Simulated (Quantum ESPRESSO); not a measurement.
## Li2O (Fm-3m): from Born charge to LO-TO splitting

Wanted: the LO mode of Li2O (Fm-3m) from the TO mode and the field response.

Main program and level: Quantum ESPRESSO 7.5; DFT PBE, scalar-relativistic, plane waves, PseudoDojo norm-conserving pseudopotentials.

**1. Set-up**

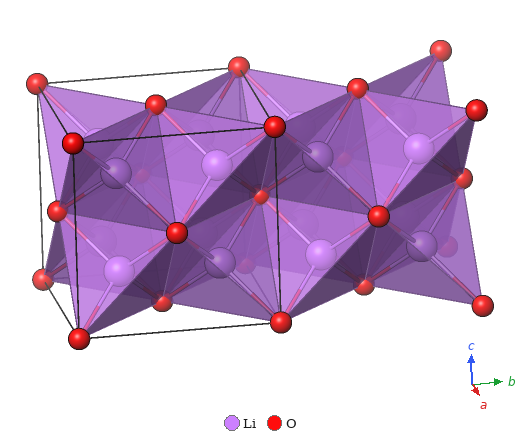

Start, viewed slightly off an axis; lithium purple, oxygen red. 1×2×1 cells are drawn. This picture shows the conventional cell, with its axes. Some periodic images of atoms are drawn too.

As a file:

```cif
data_structure
_symmetry_space_group_name_H-M 'Fm-3m'
_symmetry_Int_Tables_number 225
_cell_length_a 4.6225
_cell_length_b 4.6225
_cell_length_c 4.6225
_cell_angle_alpha 90.000
_cell_angle_beta 90.000
_cell_angle_gamma 90.000
_cell_volume 98.77
loop_
_atom_site_label
_atom_site_type_symbol
_atom_site_symmetry_multiplicity
_atom_site_Wyckoff_symbol
_atom_site_fract_x
_atom_site_fract_y
_atom_site_fract_z
_atom_site_occupancy
Li1 Li 8 c 0.75000 0.25000 0.75000 1
O1 O 4 a 0.00000 0.00000 0.00000 1
```

This is the cell after its relaxation at this level of theory, not the database cell from which that began.

**2. What the response run gave**

A linear-response run on the relaxed cell, with the response to an electric field; only its zone-centre results are used. Cutoff 92 Ry, k mesh 8×8×8.

Output:

```text
[banners, grids, parts of the stress and lines that vanish by symmetry left out]
Program PHONON v.7.5
     Reading xml data from directory:

[...]
Exchange-correlation= PBE
                           (   1   4   3   4   0   0   0)
[...]
(   8 q-points):
[...]
kinetic-energy cut-off    =      92.0000  Ry
     charge density cut-off    =     368.0000  Ry
     convergence threshold     =      1.0E-18
[...]
Exchange-correlation= PBE
                           (   1   4   3   4   0   0   0)
[...]
q = (   0.0000000   0.0000000   0.0000000 )
     49 Sym.Ops. (with q -> -q+G )
     G cutoff =  355.6340  (  19795 G-vectors)     FFT grid: ( 40, 40, 40)
     number of k points=    29
[...]
Mode symmetry, O_h (m-3m)  point group:
[...]
Dielectric constant
[...]
End of electric fields calculation
          Dielectric constant in cartesian axis
          (       2.903054718      -0.000000000       0.000000000 )
          (      -0.000000000       2.903054718      -0.000000000 )
          (      -0.000000000      -0.000000000       2.903054718 )
          Effective charges (d Force / dE) in cartesian axis without acoustic sum rule applied (asr)
           atom    1  Li    Mean Z*:        0.90613
      Ex  (        0.90613       -0.00000       -0.00000 )
      Ey  (       -0.00000        0.90613        0.00000 )
      Ez  (       -0.00000        0.00000        0.90613 )
           atom    2  Li    Mean Z*:        0.90613
      Ex  (        0.90613        0.00000        0.00000 )
      Ey  (        0.00000        0.90613        0.00000 )
      Ez  (        0.00000        0.00000        0.90613 )
           atom    3  O     Mean Z*:       -1.81200
      Ex  (       -1.81200        0.00000        0.00000 )
      Ey  (        0.00000       -1.81200        0.00000 )
      Ez  (        0.00000       -0.00000       -1.81200 )
          Effective charges Sum: Mean:        0.00027
[...]
Effective charges (d Force / dE) in cartesian axis with asr applied:
           atom    1  Li    Mean Z*:        0.90604
[...]
atom    2  Li    Mean Z*:        0.90604
[...]
atom    3  O     Mean Z*:       -1.81209
[...]
Representation #   1 modes #   1   2   3
[...]
End of self-consistent calculation
     Convergence has been achieved
     Representation #   2 modes #   4   5   6
[...]
End of self-consistent calculation
     Convergence has been achieved
     Representation #   3 modes #   7   8   9
[...]
End of self-consistent calculation
     Convergence has been achieved
[...]
freq (   9-   9) =        661.3  [cm-1]   --> A'
[...]
Mode symmetry, C_2v (mm2)  point group:
[...]
q = (    0.353553391   0.000000000   0.353553391 )
[...]
Mode symmetry, C_2v (mm2)  point group:
     freq (   1-   1) =        221.6  [cm-1]   --> B_2  D_4  S_4
     freq (   2-   2) =        285.6  [cm-1]   --> B_1  D_3  S_3
     freq (   3-   3) =        370.6  [cm-1]   --> A_1  D_1  S_1
     freq (   4-   4) =        399.9  [cm-1]   --> B_2  D_4  S_4
     freq (   5-   5) =        409.6  [cm-1]   --> A_2  D_2  S_2
     freq (   6-   6) =        444.9  [cm-1]   --> B_2  D_4  S_4
     freq (   7-   7) =        480.7  [cm-1]   --> B_1  D_3  S_3
     freq (   8-   8) =        582.3  [cm-1]   --> A_1  D_1  S_1
     freq (   9-   9) =        630.5  [cm-1]   --> A_1  D_1  S_1
[...]
Mode symmetry, D_4h(4/mmm) point group:
[...]
Convergence has been achieved
[...]
q = (    0.000000000  -0.707106781   0.000000000 )
[...]
freq (    8) =      17.269809 [THz] =     576.058806 [cm-1]
     freq (    9) =      21.472659 [THz] =     716.250798 [cm-1]
[...]
Mode symmetry, D_4h(4/mmm) point group:
     freq (   1-   1) =        217.9  [cm-1]   --> B_1u X_2' M_2'
     freq (   2-   3) =        263.0  [cm-1]   --> E_g  X_5  M_5
     freq (   4-   5) =        358.1  [cm-1]   --> E_u  X_5' M_5'
     freq (   6-   6) =        462.1  [cm-1]   --> A_2u X_4' M_4'
     freq (   7-   8) =        576.1  [cm-1]   --> E_u  X_5' M_5'
     freq (   9-   9) =        716.3  [cm-1]   --> A_1g X_1  M_1
[...]
Mode symmetry, D_2d (-42m) point group:
[...]
Convergence has been achieved
[...]
Convergence has been achieved
[...]
Convergence has been achieved
     Representation #   4 mode #   4
[...]
Convergence has been achieved
     Representation #   5 mode #   5
[...]
Convergence has been achieved
     Representation #   6 modes #   6   7
[...]
End of self-consistent calculation
     Convergence has been achieved
     Representation #   7 modes #   8   9
[...]
End of self-consistent calculation
     Convergence has been achieved
[...]
q = (   -0.353553391  -0.707106781   0.000000000 )
[...]
freq (    1) =       7.069848 [THz] =     235.824731 [cm-1]
     freq (    2) =       7.404079 [THz] =     246.973499 [cm-1]
     freq (    3) =      10.918916 [THz] =     364.215819 [cm-1]
     freq (    4) =      12.344451 [THz] =     411.766579 [cm-1]
[...]
freq (    8) =      18.822233 [THz] =     627.842125 [cm-1]
     freq (    9) =      19.477580 [THz] =     649.702131 [cm-1]
[...]
Mode symmetry, D_2d (-42m) point group:
     freq (   1-   1) =        235.8  [cm-1]   --> B_1  X_2  W_1'
     freq (   2-   2) =        247.0  [cm-1]   --> A_2  X_4  W_2'
     freq (   3-   3) =        364.2  [cm-1]   --> B_2  X_3  W_2
     freq (   4-   5) =        411.8  [cm-1]   --> E    X_5  W_3
     freq (   6-   7) =        453.0  [cm-1]   --> E    X_5  W_3
     freq (   8-   8) =        627.8  [cm-1]   --> B_2  X_3  W_2
     freq (   9-   9) =        649.7  [cm-1]   --> A_1  X_1  W_1

   JOB DONE.
```

```tsv
quantity	value
cell volume Ω (Å³)	24.692
mass of Li (u)	6.940
mass of O (u)	15.999
Born charge of Li, raw (e)	0.906
Born charge of O, raw (e)	-1.812
ε∞	2.903
ω(TO) after the sum rule (cm⁻¹)	425.8
```

**3. The calculation**

The charges must sum to zero over the cell; taking off their mean, 0.000 e, leaves Z* = -1.812 e on O. In the polar mode O moves against the two Li, so the reduced mass is μ = 16.00 × 13.88 / 29.88 = 7.432 u.

A longitudinal wave builds up a field that adds to the restoring force: ω(LO)² = ω(TO)² + 4π Z*² / (μ Ω ε∞), in Hartree atomic units. With μ = 13548 electron masses and Ω = 166.63 bohr³ the second term is 6.2960e-06 Ha², or 303271 cm⁻² (1 Ha = 219474.6 cm⁻¹).

So ω(LO) = √(181297 + 303271) = 696.1 cm⁻¹, and by the Lyddane-Sachs-Teller relation ε₀ = ε∞ (ω(LO)/ω(TO))² = 7.76.

**4. Check against the program**

The analysis program adds the same non-analytic term to the full matrix, here for q along (1 0 0).

Output:

```text
[banners, grids, parts of the stress and lines that vanish by symmetry left out]
[banner, memory and clock lines left out]
Program DYNMAT v.7.5

     Reading Dynamical Matrix from file x.dyn1
     ...Force constants read
     ...epsilon and Z* read

     Polarizability (A^3 units)
     multiply by 0.611863 for Clausius-Mossotti correction
         3.739405   -0.000000   -0.000000
        -0.000000    3.739405   -0.000000
         0.000000   -0.000000    3.739405

     IR activities are in (D/A)^2/amu units

# mode   [cm-1]    [THz]      IR
    1     -0.00   -0.0000    0.0000
    2     -0.00   -0.0000    0.0000
[...]
8    521.78   15.6425    0.0000
    9    696.12   20.8691   10.1932

[end of the log left out, with the tail of the file of modes that dynmat.x writes under the same name]
```

ε₀ comes from the program's run without a direction of q.

```tsv
quantity	by hand	program
ω(LO) (cm⁻¹)	696.1	696.1
ε₀	7.76	7.76
```

**5. Outcome**

```
TO mode                    : 425.8 cm⁻¹
LO mode                    : 696.1 cm⁻¹
static dielectric constant : 7.760
```

**Reading.** The LO mode of Li2O (Fm-3m) lies at 696 cm⁻¹, 270 cm⁻¹ above the TO mode; the formula meets the program within 0.1 cm⁻¹, as it must for a cubic crystal with one polar mode. ω(LO)² − ω(TO)² goes with Z*²/ε∞: an error of 5 % in ε∞ would move the LO mode by 10.5 cm⁻¹, and semilocal functionals tend to overestimate ε∞. These are harmonic values at zero temperature, at the volume of this functional, for the structure held cubic; stability elsewhere in the zone is no part of this calculation.

Wall times in the study that this comes from, which may hold more runs than are used here (PBE, Li2O, 3 atoms, k-mesh 8×8×8, cutoff 92 Ry), on shared hosts:

| program | run | q-mesh | hardware | runs | wall time |
| --- | --- | --- | --- | --- | --- |
| Quantum ESPRESSO's pw.x | SCF | – | 4 MPI ranks of Arm Neoverse V1 | 1 | 4.6 s |
| Quantum ESPRESSO's ph.x | phonons by linear response | 4×4×4 | 4 MPI ranks of Arm Neoverse V1 | 1 | 30 min |
| Quantum ESPRESSO's dynmat.x | zone-centre modes, IR and Raman | – | 1 thread of Arm Neoverse V1 | 2 | 0.45 s each |

Each time is that of one step. Some steps read the files of earlier runs, which need not all be listed here.

[Host names and launcher messages were left out of these logs when they were recorded.]

[Logs are printed without paths, hosts, clocks, repeated set-up lines and the standing remarks that a program may print on its own settings, such as how far it seeks lower states.]

[Hosts, paths, dates, database ids (printed as entryN), source tags and the programs' standing remarks are cut or masked in the printed files.]
